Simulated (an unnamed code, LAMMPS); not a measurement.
## Ionic liquid triethylsulfonium TFSI- with water at 300 K (120 atoms): cost and accuracy of settings

Aim: see how far forces, energy, pressure and gap of ionic liquid triethylsulfonium TFSI- with water at 300 K (120 atoms) move when the settings change, and what each change costs. A setting counts as converged where the r.m.s. difference of forces stays under 1 % of the r.m.s. force.

Program: the unnamed code. Level of theory: Kohn-Sham DFT, PBE+D4, PAW (set soft_2), plane waves. Results are calculated unless marked as measured.

## 1. The starting structure

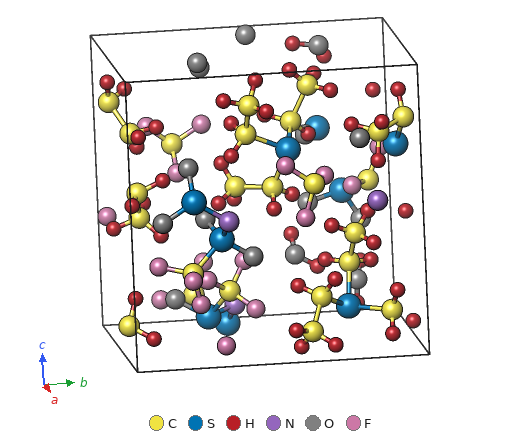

The starting structure, seen slightly off an axis (carbon yellow, sulfur blue, hydrogen red, nitrogen purple, oxygen grey, fluorine pink). Bonds to atoms that aren't drawn are left out. Some periodic images of atoms are drawn too.

The cell holds 120 atoms: 24 C, 9 S, 51 H, 3 N, 15 O and 18 F. Cell: a = 11.279 Å, b = 11.279 Å, c = 11.279 Å, α = 90.0°, β = 90.0°, γ = 90.0°. 3 triethylsulfonium, 3 TFSI-, 3 H2O placed at random, at 1.45 g/cm³; overlaps pushed apart, then 10 ps at 700 K with MMFF94 bonds, angles, torsions, charges and radii (Halgren, J. Comput. Chem. 17, 490 (1996)) in harmonic and 12-6 forms; SPC/E water (Berendsen, Grigera and Straatsma, J. Phys. Chem. 91, 6269 (1987)); charges of ions scaled by 0.8. Snapshot after 30 ps at 300 K and fixed volume.

What the set-up can't give: The network of contacts between molecules at the start is that of the classical potential that made the cell, and needn't be the one that DFT or experiment would give. The density was typed from a rule of thumb and may lie off the real one at this temperature. Only the Γ point is sampled in the main run, in a cell whose shortest periodic width is 11 Å.

## 2. Making the structure

A classical potential makes the cell.

This step: classical MD, MMFF94 bonds, angles, torsions, charges and radii (Halgren, J. Comput. Chem. 17, 490 (1996)) in harmonic and 12-6 forms; SPC/E water (Berendsen, Grigera and Straatsma, J. Phys. Chem. 91, 6269 (1987)); charges of ions scaled by 0.8 (LAMMPS 22 Jul 2025 - Update 4).

in.lmp reads:

```
# ionic liquid triethylsulfonium TFSI- with water
units real
atom_style full
boundary p p p
bond_style harmonic
angle_style harmonic
dihedral_style opls
improper_style harmonic
special_bonds lj 0 0 0.5 coul 0 0 0.75
read_data data.lmp
neigh_modify delay 0 every 1 check yes one 4000
comm_modify cutoff 12.0
timestep 0.5
thermo_style custom step time temp pe press density
thermo_modify norm yes
# push overlapping molecules apart
pair_style soft 2.6
pair_coeff * * 0.0
variable a equal ramp(1,60)
fix ad all adapt 1 pair soft a * * v_a
velocity all create 700 449863 mom yes dist gaussian
fix lim all nve/limit 0.03
fix lan all langevin 700 700 50 449864 zero yes
thermo 1000
run 3000 post no
unfix ad
pair_style lj/cut/coul/long 9.0
pair_modify mix arithmetic tail yes
pair_coeff 1 1 0.0678 3.3680   # C
pair_coeff 2 2 0.2681 3.6400   # S
pair_coeff 3 3 0.0216 2.5400   # H
pair_coeff 4 4 0.0721 3.5530   # N
pair_coeff 5 5 0.2681 3.4180   # S
pair_coeff 6 6 0.0763 3.0960   # O
# [... 22 lines left out ...]
compute msd all msd com yes
thermo 7500
fix md all nvt temp 300 300 100
run 30000 post no
print "== T300: mean square displacement over the hold $(c_msd[4]:%.2f) A^2"
unfix md
uncompute msd
write_dump all custom T300.dump id type xs ys zs modify sort id
```

Launch:

```console
$ lmp -in in.lmp -log none -nocite
```

Numbers of over 12 decimals in the logs are rounded to 6 here.

What it wrote:

```text
LAMMPS (22 Jul 2025 - Update 4)
Reading data file ...
  orthogonal box = (0 0 0) to (11.27934 11.27934 11.27934)
  120 atoms
  orthogonal box = (0 0 0) to (11.27934 11.27934 11.27934)
  111 bonds
  195 angles
  207 dihedrals
WARNING: Bond/angle/dihedral extent > half of periodic box length
   Step          Time           Temp          PotEng         Press         Density
         0   0              700            0.81399584    -8506.0655      1.4489985
      1000   500            653.74827      2.5514048      26000.324      1.4489985
      2000   1000           566.55552      2.413624       28364.894      1.4489985
      3000   1500           596.84798      2.4386517      11940.668      1.4489985
WARNING: Bond/angle/dihedral extent > half of periodic box length
PPPM initialization ...
  G vector (1/distance) = 0.28577639
  grid = 6 6 6
[... 31 lines left out ...]
WARNING: Bond/angle/dihedral extent > half of periodic box length
   Step          Time           Temp          PotEng         Press         Density
[... 4 lines left out ...]
WARNING: Bond/angle/dihedral extent > half of periodic box length
WARNING: Bond/angle/dihedral extent > half of periodic box length
   Step          Time           Temp          PotEng         Press         Density
[... 2 lines left out ...]
     30000   29000          284.2338       2.0630506     -6389.3677      1.4489985
     37500   36500          293.48785      2.1145054     -6721.9419      1.4489985
     45000   44000          273.00017      1.8771696     -1124.9543      1.4489985
     47000   46000          328.28374      1.9002305      866.81082      1.4489985
WARNING: Bond/angle/dihedral extent > half of periodic box length
== T300: mean square displacement over the hold 13.71 A^2
```

The input also reads data.lmp (atoms, bonds and types; not printed here).

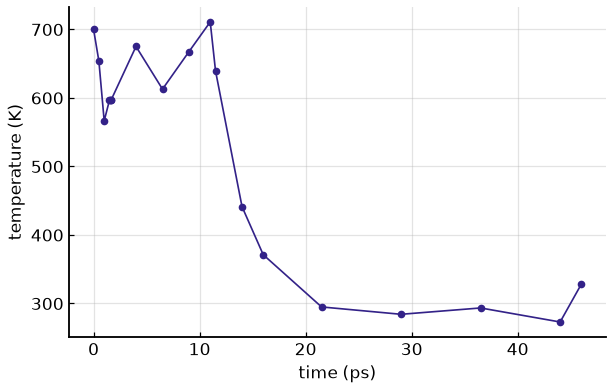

Temperature, plotted against time.

## 3. Plane-wave single point

This run is the reference for what follows, at a cutoff of 420 eV.

input.yaml reads:

```yaml
crystal:
  lattice:
    - [11.27934, 0.0, 0.0]
    - [0.0, 11.27934, 0.0]
    - [0.0, 0.0, 11.27934]
  atoms:
    - { symbol: C, position: [0.64809, 0.45762, 0.83482] }
    - { symbol: C, position: [0.57311, 0.45148, 0.72434] }
    - { symbol: S, position: [0.54231, 0.59777, 0.65861] }
    - { symbol: C, position: [0.47049, 0.54738, 0.51969] }
    - { symbol: C, position: [0.40623, 0.42737, 0.51822] }
    - { symbol: C, position: [0.40239, 0.62634, 0.73111] }
    - { symbol: C, position: [0.41941, 0.68694, 0.85514] }
    - { symbol: H, position: [0.67952, 0.36852, 0.86128] }
    - { symbol: H, position: [0.729, 0.50818, 0.82438] }
    - { symbol: H, position: [0.59149, 0.49032, 0.91105] }
    - { symbol: H, position: [0.61621, 0.39426, 0.66002] }
    - { symbol: H, position: [0.49061, 0.41282, 0.75067] }
    - { symbol: H, position: [0.41579, 0.61948, 0.48211] }
    - { symbol: H, position: [0.55329, 0.54002, 0.45864] }
    - { symbol: H, position: [0.46422, 0.36109, 0.47378] }
    - { symbol: H, position: [0.32693, 0.43024, 0.4631] }
    - { symbol: H, position: [0.39126, 0.38446, 0.59916] }
    - { symbol: H, position: [0.35437, 0.68973, 0.6757] }
    - { symbol: H, position: [0.33846, 0.54524, 0.74785] }
    - { symbol: H, position: [0.45009, 0.62441, 0.9156] }
    - { symbol: H, position: [0.33135, 0.71971, 0.87887] }
    - { symbol: H, position: [0.47926, 0.7581, 0.84194] }
    - { symbol: C, position: [0.3099, 0.01778, 0.81901] }
    - { symbol: C, position: [0.37565, 0.07926, 0.71776] }
    - { symbol: S, position: [0.47928, 0.97309, 0.6448] }
    - { symbol: C, position: [0.59789, 0.99007, 0.75589] }
    - { symbol: C, position: [0.6845, 0.89387, 0.7253] }
    - { symbol: C, position: [0.53784, 0.07628, 0.53764] }
    - { symbol: C, position: [0.45115, 0.08961, 0.43834] }
    - { symbol: H, position: [0.3683, 0.00917, 0.89778] }
    - { symbol: H, position: [0.27002, 0.927, 0.79983] }
    - { symbol: H, position: [0.24008, 0.08049, 0.85003] }
    - { symbol: H, position: [0.41909, 0.16392, 0.74157] }
    - { symbol: H, position: [0.30769, 0.10792, 0.6589] }
    - { symbol: H, position: [0.56306, 0.98011, 0.84504] }
    - { symbol: H, position: [0.64612, 0.07588, 0.74881] }
    - { symbol: H, position: [0.70676, 0.88554, 0.62912] }
    - { symbol: H, position: [0.76418, 0.89752, 0.7707] }
    - { symbol: H, position: [0.65376, 0.80586, 0.74957] }
    - { symbol: H, position: [0.53969, 0.1649, 0.57686] }
    - { symbol: H, position: [0.63302, 0.04678, 0.5117] }
    - { symbol: H, position: [0.36434, 0.11496, 0.47347] }
    - { symbol: H, position: [0.44981, 0.00071, 0.40632] }
    - { symbol: H, position: [0.48785, 0.15726, 0.37859] }
    - { symbol: C, position: [0.82664, 0.62457, 0.07463] }
    - { symbol: C, position: [0.75433, 0.66767, 0.18052] }
    - { symbol: S, position: [0.6419, 0.7709, 0.12394] }
    - { symbol: C, position: [0.73792, 0.908, 0.1178] }
    - { symbol: C, position: [0.66065, 0.01613, 0.10385] }
    - { symbol: C, position: [0.5698, 0.78814, 0.26333] }
    - { symbol: C, position: [0.64662, 0.80274, 0.37505] }
    - { symbol: H, position: [0.76252, 0.59098, 0.01415] }
    - { symbol: H, position: [0.86199, 0.69645, 0.02965] }
    - { symbol: H, position: [0.89839, 0.56028, 0.09334] }
    - { symbol: H, position: [0.70395, 0.59406, 0.21463] }
    - { symbol: H, position: [0.81066, 0.70993, 0.24762] }
    - { symbol: H, position: [0.79529, 0.92297, 0.1946] }
    - { symbol: H, position: [0.79683, 0.90068, 0.04562] }
    - { symbol: H, position: [0.62404, 0.04567, 0.19056] }
    - { symbol: H, position: [0.70939, 0.09319, 0.06218] }
    - { symbol: H, position: [0.58607, 0.99584, 0.0499] }
    - { symbol: H, position: [0.52258, 0.8664, 0.25843] }
    - { symbol: H, position: [0.501, 0.71341, 0.26504] }
    - { symbol: H, position: [0.59767, 0.85536, 0.44039] }
    - { symbol: H, position: [0.72331, 0.85641, 0.35035] }
    - { symbol: H, position: [0.67966, 0.72062, 0.41028] }
    - { symbol: "N", position: [0.28997, 0.42174, 0.09316] }
    - { symbol: S, position: [0.38531, 0.31925, 0.07299] }
    - { symbol: O, position: [0.44465, 0.31117, 0.95846] }
    - { symbol: O, position: [0.36761, 0.21039, 0.1367] }
    - { symbol: C, position: [0.4938, 0.38387, 0.17533] }
    - { symbol: F, position: [0.44677, 0.44212, 0.26919] }
    - { symbol: F, position: [0.56064, 0.46234, 0.11975] }
    - { symbol: F, position: [0.56806, 0.30145, 0.2289] }
    - { symbol: S, position: [0.18206, 0.40624, 0.01288] }
    - { symbol: O, position: [0.1186, 0.51626, 0.98997] }
    - { symbol: O, position: [0.19943, 0.34514, 0.90044] }
    - { symbol: C, position: [0.08451, 0.30615, 0.10032] }
    [... 36 atom lines left out ...]
    - { symbol: O, position: [0.22473, 0.85063, 0.14347] }
    - { symbol: H, position: [0.19774, 0.84998, 0.05902] }
    - { symbol: H, position: [0.15643, 0.87111, 0.19616] }
    - { symbol: O, position: [0.12054, 0.76397, 0.93897] }
    - { symbol: H, position: [0.05145, 0.78909, 0.88941] }
    - { symbol: H, position: [0.1186, 0.67602, 0.94997] }
kpoints:
  mp_grid: { grid: [1, 1, 1] }
hamiltonian:
  xc: pbe
  dispersion: d4
scf:
  occupations: { method: fixed }
output:
  forces: true
  stress: true
  populations: intrinsic
  dos:
    method: { smearing: { sigma: 0.1 } }
    de: 0.1
    projected: { site_lists: { C: [C], F: [F], H: [H], "N": ["N"], O: [O] } }
  eigenvalues: true
  write_density: true
  write_potential: true
  volumetric_format: npy
  elf: true
```

Launch:

```console
$ dft run input.yaml --threads 4 --pin off --max-ram 8192MiB --backend cpu --events-out ev --progress --plain --runs-dir out
```

What it wrote:

```text
Engine: dft, aarch64-unknown-linux-gnu
Pseudopotentials: kind: paw
Pseudopotential: C, paw, valence charge 4, recommended cutoff 420 eV (normal), C.paw
Pseudopotential: S, paw, valence charge 6, recommended cutoff 420 eV (normal), S.paw
Pseudopotential: H, paw, valence charge 1, recommended cutoff 420 eV (normal), H.paw
Pseudopotential: N, paw, valence charge 5, recommended cutoff 420 eV (normal), N.paw
Pseudopotential: O, paw, valence charge 6, recommended cutoff 420 eV (normal), O.paw
Pseudopotential: F, paw, valence charge 7, recommended cutoff 420 eV (normal), F.paw
Functional definition: PBE
  parameter kappa = 0.804
  parameter beta = 0.066725
  exchange = pbe_x(kappa = kappa, mu = beta*pi^2/3)
  correlation = pbe_c(beta = beta)
Crystal: 120 atoms, lattice volume = 1434.997 Å³
Basis set: ecut = 420 eV, 28113 PW (Γ), exchange–correlation on 160×160×160 points (8 copies of the dense FFT grid, shifted against one another)
Bands: 336, of which v1, the nominal top of the filled ones, is band 216 counted from 1 (215 counted from 0)
Symmetry: 1 space group operations
Space group: P1 (ITA 1), of the structure as read, at distance tolerance 1.1e-4 Å
k-points: 1
Non-local potential: C, projectors of the file, l = 0: 2, l = 1: 2, l = 2: 1
Non-local potential: S, projectors of the file, l = 0: 2, l = 1: 2, l = 2: 2
Non-local potential: H, projectors of the file, l = 0: 2, l = 1: 1
Non-local potential: N, projectors of the file, l = 0: 2, l = 1: 2, l = 2: 1
Non-local potential: O, projectors of the file, l = 0: 2, l = 1: 2, l = 2: 1
Non-local potential: F, projectors of the file, l = 0: 2, l = 1: 2, l = 2: 1
PAW form: soft (Blöchl's): semilocal exchange-correlation on the pseudo side does not see the compensation charge
PAW one-centre angular grid: C, 110 points (default); XC on 64 Gauss nodes
PAW one-centre angular grid: S, 110 points (default); XC on 64 Gauss nodes
PAW one-centre angular grid: H, 110 points (default); XC on 64 Gauss nodes
PAW one-centre angular grid: N, 110 points (default); XC on 64 Gauss nodes
PAW one-centre angular grid: O, 110 points (default); XC on 64 Gauss nodes
PAW one-centre angular grid: F, 110 points (default); XC on 64 Gauss nodes
Initial density: superposition of atomic densities (neutral atoms: chi_scale 0, normalization atom), corrected by the library's trained network
Initial wavefunctions: pseudopotential atomic-orbital guess
Functional: x = pbe(κ = 0.804, μ = 0.219515), c = pbe(β = 0.066725)
SCF iter   1: F=—  HF=-39150.829088 eV  |F-HF|=—  |Δ(HF+E_count)|=         —  Δρ=6.14e-3  dr2=8.56e-1  ethr=1.77e-3  ⟨swp⟩=4.0  Hψ=1249  notcnv=0  defer=116
preconditioner: auto → Resta (q_TF=auto, 2.234 Å⁻¹)  ε∞=2.6  [insulator: Δε(μ)=3.481 eV  Ē_g=15.205 eV  n_scr=256 (ndim 8)  ℏωp=19.4 eV  f_vac=0.282  ε∞_Penn≈2.6]
SCF iter   2: F=—  HF=-39150.572596 eV  |F-HF|=—  |Δ(HF+E_count)|=   2.56e-1  Δρ=3.06e-3  dr2=1.90e-1  ethr=1.98e-4  ⟨swp⟩=2.0  Hψ=422  notcnv=0  defer=118
SCF iter   3: F=—  HF=-39150.542636 eV  |F-HF|=—  |Δ(HF+E_count)|=   3.00e-2  Δρ=1.51e-3  dr2=5.41e-2  ethr=4.40e-5  ⟨swp⟩=2.0  Hψ=412  notcnv=0  defer=118
SCF iter   4: F=—  HF=-39150.528399 eV  |F-HF|=—  |Δ(HF+E_count)|=   1.42e-2  Δρ=6.30e-4  dr2=8.50e-3  ethr=1.25e-5  ⟨swp⟩=2.0  Hψ=420  notcnv=0  defer=118
SCF iter   5: F=—  HF=-39150.526363 eV  |F-HF|=—  |Δ(HF+E_count)|=   2.04e-3  Δρ=4.19e-4  dr2=2.67e-3  ethr=1.97e-6  ⟨swp⟩=2.0  Hψ=583  notcnv=0  defer=118
SCF iter   6: F=—  HF=-39150.525755 eV  |F-HF|=—  |Δ(HF+E_count)|=   6.08e-4  Δρ=1.27e-4  dr2=2.64e-4  ethr=6.19e-7  ⟨swp⟩=2.0  Hψ=419  notcnv=0  defer=114
SCF iter   7: F=—  HF=-39150.525726 eV  |F-HF|=—  |Δ(HF+E_count)|=   2.91e-5  Δρ=4.47e-5  dr2=3.42e-5  ethr=6.11e-8  ⟨swp⟩=2.0  Hψ=411  notcnv=0  defer=114
SCF iter   8: F=—  HF=-39150.523484 eV  |F-HF|=—  |Δ(HF+E_count)|=   2.24e-3  Δρ=2.73e-5  dr2=9.74e-6  ethr=7.91e-9  ⟨swp⟩=2.0  Hψ=420  notcnv=0  defer=114
SCF iter   9: F=—  HF=-39150.523483 eV  |F-HF|=—  |Δ(HF+E_count)|=   8.91e-7  Δρ=9.59e-6  dr2=1.26e-6  ethr=2.26e-9  ⟨swp⟩=2.0  Hψ=420  notcnv=0  defer=114
SCF iter  10: F=—  HF=-39150.523483 eV  |F-HF|=—  |Δ(HF+E_count)|=   1.05e-7  Δρ=3.63e-6  dr2=1.95e-7  ethr=2.91e-10  ⟨swp⟩=2.0  Hψ=416  notcnv=0  defer=114
SCF iter  11: F=-39150.523483 eV  HF=-39150.523483 eV  |F-HF|=9.82e-9  |Δ(HF+E_count)|=   1.01e-8  Δρ=1.38e-6  dr2=3.01e-8  ethr=2.31e-11  ⟨swp⟩=20.0  Hψ=3133  notcnv=0
SCF 1 converged in 11 iterations: F = -39150.523483 eV  dr2 = 3.01e-8
  greatest PAW one-centre occupation: 0.936 electrons in one spin orbital (limit 2), on the F atom at site 93 (counted from 0), in its partial waves of l = 0
WARN: The input density's exchange-correlation potential varies sharply where the density is thin. Do not read a vacuum level from v_tot or v_xc, or from such a field of the output density. On a cell that repeats whose density bears no net charge and no dipole along the vacuum's axis use v_es (v_loc + v_h of the components); [...]
SCF converged after 11 iterations
Free energy (F): -39150.523483 eV
Harris-Foulkes:  -39150.523483 eV  (|F-HF|=9.82e-9)
Internal energy: -39150.523483 eV  (E = F + TS)
E sigma→0 (E₀):  -39150.523483 eV
Fermi energy:    0.542519 eV
--- Per-component energies (eV) ---
  E_band       = -3777.399429
  E_kinetic    = 10652.187097
  E_local      = -43186.499238  (includes V_loc(G=0)·N_el)
  E_nonlocal   = 3154.840094
  E_hartree    = 16957.371941
  E_xc         = -5202.035809
  E_vxc        = -6280.478501  (∫ρ·V_xc dr)
  E_paw        = -14181.951070  (= ΣΔE_a)
  E_vpaw       = -2032.194219  (= ΣTr[D̂ρ^β])
  E_aug_tail   = 0.004946  (compensation charges beyond the density's cutoff)
  E_ewald      = -7337.404552
  E_disp       = -7.036891  (pairwise vdW)
  E_smearing   = -0.000000  (= −TS)
  E_closure    = 0.000000  (closes the sum)
  Σ components = -39150.523483   (vs F -39150.523483, Δ=0.00e0)
--- Forces (eV/Å), atoms counted from 1 ---
  atom   1  C     -0.44090017     0.15717455     1.36163712
  atom   2  C      1.11730412    -0.09793353     0.43488930
  atom   3  S     -1.94181436    -1.64278297    -0.36952800
  atom   4  C      2.04476614    -0.44067716    -1.82454018
  atom   5  C      1.19367961    -0.21011865    -1.71556827
  atom   6  C     -1.60184121    -0.12654315     2.21814695
  atom   7  C     -1.43045896    -0.19738591    -2.47327074
  atom   8  H     -0.33855833     0.11591506    -0.24733697
  atom   9  H      0.28305257     0.46452842    -0.05727929
  atom  10  H      0.91278649    -0.21147088    -0.76031492
  atom  11  H      0.16615363     0.13096045    -0.67284929
  atom  12  H     -0.96297511    -0.17156370    -0.10085876
  atom  13  H      0.15900719     0.01080563     0.48927179
  atom  14  H     -1.37127198     0.13307381     0.80085524
[...]
atom 119  H      1.10695725    -0.75401477     0.38827204
  atom 120  H     -0.20916397     0.93679707    -0.07650652
  max |Σ_I F_I| component: 5.98e-5 eV/Å
--- Stress (GPa, compression-positive) ---
        2.268217       0.153279       0.313930
        0.153278       0.563340      -0.057659
        0.313931      -0.057659       2.338268
  P = ⅓ Tr σ = 1.7233 GPa (17.233 kbar)
--- Band table (eV) ---
  k-point 0: bands = ["-27.7039", "-27.5039", "-27.3454", "-27.0164", [... 320 levels ...], "10.5506", "10.5986", "10.6490", "10.7125", "10.7531", "10.7801", "10.8216", "10.8742", "10.8889", "10.9875", "11.0357", "11.0604"]
--- intrinsic populations: 120 sites ---
  site symbol       q [e]
     0      C      4.5183
     1      C      4.4172
     2      S      5.2667
[...]
119      H      0.6131
  spilling = 0.000000 (of n_electrons = 432.000000)
```

Run time: 23 s. Hardware: 4 threads of Arm Neoverse V2, shared host; peak memory 1.8 GiB; 88 s of CPU time.

The program notes that the exchange-correlation potential is rough where the density is thin.

Numbers from this run:

| Quantity | Value |
| --- | --- |
| free energy | -39150.5235 eV |
| free energy per atom | -326.2544 eV/atom |
| SCF cycles | 11 |
| pressure | 1.723 GPa |
| r.m.s. force component | 0.9968 eV/Å |
| longest force | 4.994 eV/Å |
| Fermi energy | 0.5425 eV |
| gap (highest filled to lowest empty level) | 2.595 eV |

The r.m.s. force component of 1.00 eV/Å and the pressure of 1.7 GPa set the scale for the differences below.

[end of part 1 of 4]

[Logs are printed without paths, hosts, clocks, repeated set-up lines and the standing remarks that a program may print on its own settings, such as how far it seeks lower states.]

[Hosts, paths, dates, database ids (printed as entryN), source tags and the programs' standing remarks are cut or masked in the printed files.]

[The MMFF94 radii named for the starting cell were scaled by 0.96; in molecules described by MMFF94, hydrogen bound to N, O or S took a small fixed 12-6 site in their place.]
